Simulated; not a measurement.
# hcp Co(0001) / hcp Ru(0001) interface: specific resistance

Wanted: 2AR for the hcp Co(0001) / hcp Ru(0001) interface, at several levels. Experiment: current-perpendicular-to-plane resistances of sputtered multilayers at 4.2 K give 2AR* = 1 fΩ m² and a spin-asymmetry γ = -0.2 (J. Bass, CPP magnetoresistance of magnetic multilayers: a critical review, arXiv:1511.07387 (2015), Table 13). Those interfaces are textured, rough and intermixed over some layers.

Program: an electronic-structure code. Level of theory: plane-wave DFT, PBE, PAW files, collinear spin; ballistic transport by layer matching (Landauer), zero bias, in the first sound run; inputs show where later runs differ. Results are calculated unless marked as measured.

### 1. The starting structure

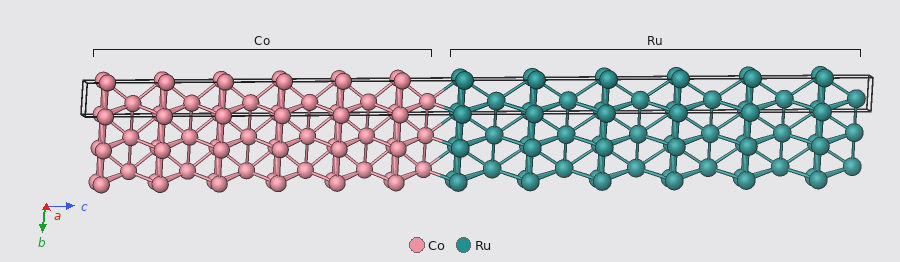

The starting structure, seen from the side, with the c axis across the page (cobalt pink, ruthenium teal). 1×3×1 cells are drawn. Some periodic images of atoms are drawn too.

The cell holds 24 atoms: 12 Co and 12 Ru. Its edges and angles: a = 2.606 Å, b = 2.606 Å, c = 50.390 Å, α = 90.0°, β = 90.0°, γ = 120.0°. It derives from Co and Ru. Regions: Co, 12 atoms (12 Co); Ru, 12 atoms (12 Ru). The structure's axis is c.

### 2. Transmission: PBE

Both metals share one in-plane lattice, the mean of the two, each at its own atomic volume. The two leads are named in the middle of each metal, so that only one of the cell's two interfaces is crossed. The mesh across the current, 54×54, is finer than the density's, because channels open and close sharply across the zone. Energies from -0.27 to 0.27 eV in steps of 0.036 eV cover the slope of the Fermi function at 300 K, so the program can form a conductance.

input.yaml reads:

```yaml
crystal:
  lattice:
    - [2.6056, 0.0, 0.0]
    - [-1.3028, 2.2565157921, 0.0]
    - [0.0, 0.0, 50.3903564422]
  atoms:
    - { symbol: Co, position: [0.0, 0.0, 0.019845067], spin: 2.0 }
    - { symbol: Co, position: [0.3333333333, 0.6666666667, 0.0573605206], spin: 2.0 }
    - { symbol: Co, position: [0.0, 0.0, 0.0948759741], spin: 2.0 }
    - { symbol: Co, position: [0.3333333333, 0.6666666667, 0.1323914277], spin: 2.0 }
    - { symbol: Co, position: [0.0, 0.0, 0.1699068813], spin: 2.0 }
    - { symbol: Co, position: [0.3333333333, 0.6666666667, 0.2074223348], spin: 2.0 }
    - { symbol: Co, position: [0.0, 0.0, 0.2449377884], spin: 2.0 }
    - { symbol: Co, position: [0.3333333333, 0.6666666667, 0.282453242], spin: 2.0 }
    - { symbol: Co, position: [0.0, 0.0, 0.3199686956], spin: 2.0 }
    - { symbol: Co, position: [0.3333333333, 0.6666666667, 0.3574841491], spin: 2.0 }
    - { symbol: Co, position: [0.0, 0.0, 0.3949996027], spin: 2.0 }
    - { symbol: Co, position: [0.3333333333, 0.6666666667, 0.4325150563], spin: 2.0 }
    - { symbol: Ru, position: [0.0, 0.0, 0.4741817229] }
    - { symbol: Ru, position: [0.3333333333, 0.6666666667, 0.5199996027] }
    - { symbol: Ru, position: [0.0, 0.0, 0.5658174825] }
    - { symbol: Ru, position: [0.3333333333, 0.6666666667, 0.6116353622] }
    - { symbol: Ru, position: [0.0, 0.0, 0.657453242] }
    - { symbol: Ru, position: [0.3333333333, 0.6666666667, 0.7032711217] }
    - { symbol: Ru, position: [0.0, 0.0, 0.7490890015] }
    - { symbol: Ru, position: [0.3333333333, 0.6666666667, 0.7949068813] }
    - { symbol: Ru, position: [0.0, 0.0, 0.840724761] }
    - { symbol: Ru, position: [0.3333333333, 0.6666666667, 0.8865426408] }
    - { symbol: Ru, position: [0.0, 0.0, 0.9323605206] }
    - { symbol: Ru, position: [0.3333333333, 0.6666666667, 0.9781784003] }
magnetization:
  spin_polarized: true
kpoints:
  mp_grid: { grid: [16, 16, 1] }
hamiltonian:
  xc: pbe
scf:
  occupations: { method: fermi_dirac, width: 0.1 }
output:
  transmission:
    leads: [[5, 7], [17, 19]]
    kmesh: [54, 54]
    e_range: [-0.27, 0.27]
    de: 0.036
  write_potential: true
  write_density: true
  volumetric_format: npy
  elf: true
```

The run is started by

```sh
$ dft run input.yaml --threads 4 --pin off --max-ram 15360MiB --backend cpu --events-out ev --progress --plain --runs-dir out
```

The runs that follow: resistance: PBE; transmission: PBE, coarse mesh, least span asked of the mesh across the current 40 Å; resistance: PBE, coarse mesh; transmission: LDA; resistance: LDA; transmission: r2SCAN, cutoff 500 eV; resistance: r2SCAN; transmission: PBE on the lower metal's lattice, k-mesh 17×17×1, in plane spacing 2.5054 Å; resistance: PBE on the lower metal's lattice; transmission: PBE on the upper metal's lattice, in plane spacing 2.7058 Å, lattice of Ru; resistance: PBE on the upper metal's lattice.

**Question.** What will these runs give for the 2AR*, PBE; and 2AR*, LDA?

One interface gives 2AR* = 1.85 fΩ m² (PBE). The functionals span 1.83 to 1.94 fΩ m². A mesh a third as fine gives 1.84 against 1.85 fΩ m².

- 2AR*, PBE: 1.85 fΩ m²
- spin asymmetry γ, PBE: -0.631
- 2AR*, LDA: 1.83 fΩ m²
- spin asymmetry γ, LDA: -0.681
- 2AR*, r2SCAN: 1.94 fΩ m²
- spin asymmetry γ, r2SCAN: -0.389
- 2AR*, PBE on the lower metal's lattice: 1.08 fΩ m²
- spin asymmetry γ, PBE on the lower metal's lattice: -0.352
- 2AR*, PBE on the upper metal's lattice: 1.71 fΩ m²
- spin asymmetry γ, PBE on the upper metal's lattice: -0.616

The misfit of 7.7 % is shared out in plane at constant volume, which leaves both metals far from their own cubic or hexagonal shape; the values belong to these strained forms. With a misfit of 7.7 %, the choice of the common lattice gives 1.08 on the lower metal's and 1.71 fΩ m² on the upper one's. Against the measured 1 fΩ m², PBE gives 1.85, a ratio of 1.8: a clear miss. A misfit of 7.7 % forced into one lattice distorts both Fermi surfaces, while real films relax by dislocations. The computed spin asymmetry is -0.63 against -0.2, the same sign. The formula assumes diffuse scattering between interfaces; layers sit on ideal sites at each metal's own atomic volume. One magnetic start was tried, and the two spins conduct in parallel without mixing.

Wall times in the study that this comes from, which may hold more runs than are used here (CoRu, 24 atoms), all on 4 threads of Arm Neoverse V1, shared host:

| run | level | k-mesh | cutoff | runs | wall time |
| --- | --- | --- | --- | --- | --- |
| SCF and transmission | PBE, spin-polarised | 16×16×1 | 420 eV | 2 | 6 to 15 min each |
| SCF and transmission (altered settings) | PBE, spin-polarised | 16×16×1 | 420 eV | 1 | 4.5 min |
| SCF and transmission | LDA, spin-polarised | 16×16×1 | 420 eV | 1 | 5.8 min |
| SCF and transmission | r2SCAN, spin-polarised | 16×16×1 | 500 eV | 1 | 11 min |
| SCF and transmission | PBE, spin-polarised | 17×17×1 | 420 eV | 1 | 6.5 min |

[Logs are printed without paths, hosts, clocks, repeated set-up lines and the standing remarks that a program may print on its own settings, such as how far it seeks lower states.]

[Hosts, paths, dates, database ids (printed as entryN), source tags and the programs' standing remarks are cut or masked in the printed files.]
